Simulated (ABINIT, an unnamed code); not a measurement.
WS2 (Tungstenite), treated twice.

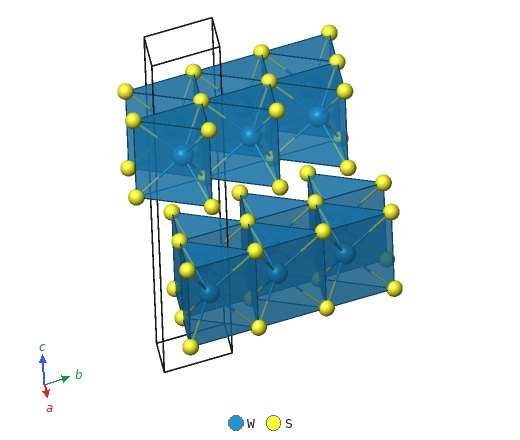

The structure (tungsten blue, sulfur yellow). 2×3×1 cells are drawn. Some periodic images of atoms are drawn too.

The database entry behind the starting cell differs from later determinations by our own check (an axis about 1.4 % long against later determinations), so it need not match the best structure at ambient conditions.

```xyz
6
Lattice="3.1800 0.0000 0.0000 -1.5900 2.7540 0.0000 0.0000 0.0000 12.5000" Properties=species:S:1:pos:R:3 pbc="T T T"
W     0.0000    1.8360    3.1250
W     1.5900    0.9180    9.3750
S     0.0000    1.8360    7.8125
S     1.5900    0.9180    1.5625
S     0.0000    1.8360   10.9375
S     1.5900    0.9180    4.6875
```

The cell and positions come from the Crystallography Open Database and are kept as given unless a step says otherwise. Spin-orbit coupling is left out unless a run names it.

The first (ABINIT, G0W0 on PBE, norm-conserving files, 3×3×1 mesh, 127 bands, screening to 114.3 eV, Godby-Needs plasmon pole) moved the gap on the mesh from 1.17 eV to 1.88 eV.

Q: What gap does the second give (ABINIT, G0W0 on PBE, norm-conserving files, 3×3×1 mesh, 127 bands, screening to 114.3 eV, Hybertsen-Louie plasmon pole)?

1.96 eV, that is +0.08 eV from the first. These two treatments agree here; that need not hold for other pole counts or grids.

In the G0W0 run levels were corrected at 2 k points alone, so a gap called «on the mesh» is the least over those, and an edge elsewhere would be missed.

A denser mesh or path gives a starting gap of 1.05 eV: the GW mesh misses a band edge, so its gaps are not the fundamental one.

Wall times in the study that this comes from, which may hold more runs than are used here (ABINIT, PBE, WS2, 6 atoms, cutoff 31 Ha), all on 4 MPI ranks of Arm Neoverse V2, shared host:

| run | k-mesh | bands | screening cutoff | frequencies | runs | wall time |
| --- | --- | --- | --- | --- | --- | --- |
| SCF | 6×6×2 | – | – | – | 1 | 31 s |
| states at fixed density | 3×3×1 | 300 | – | – | 1 | 89 s |
| screening | 3×3×1 | 127 | 4.2 Ha | plasmon pole | 1 | 22 s |
| G0W0 self-energy | 3×3×1 | 127 | 4.2 Ha | plasmon pole | 2 | 6.8 to 7 s each |

Each time is that of one step. Some steps read the files of earlier runs, which need not all be listed here.

[Paths, hosts, dates, memory and timing lines, banners, echoed tables and standing remarks are left out of the program output.]

[Logs are printed without paths, hosts, clocks, repeated set-up lines and the standing remarks that a program may print on its own settings, such as how far it seeks lower states.]

[Runs of the session that timed out or met a known fault of the program may be left out.]

[Hosts, paths, dates, database ids (printed as entryN), source tags and the programs' standing remarks are cut or masked in the printed files.]

[G0W0 gaps are taken among the corrected bands and points alone; a level outside them can change the order at an edge.]

[Where the unnamed code stands beside ABINIT at settings called matched, ABINIT's density can come from a denser mesh and the files from another edition; pairs whose starting gaps differed by over 0.03 eV were left out, so agreement reads better than it is.]
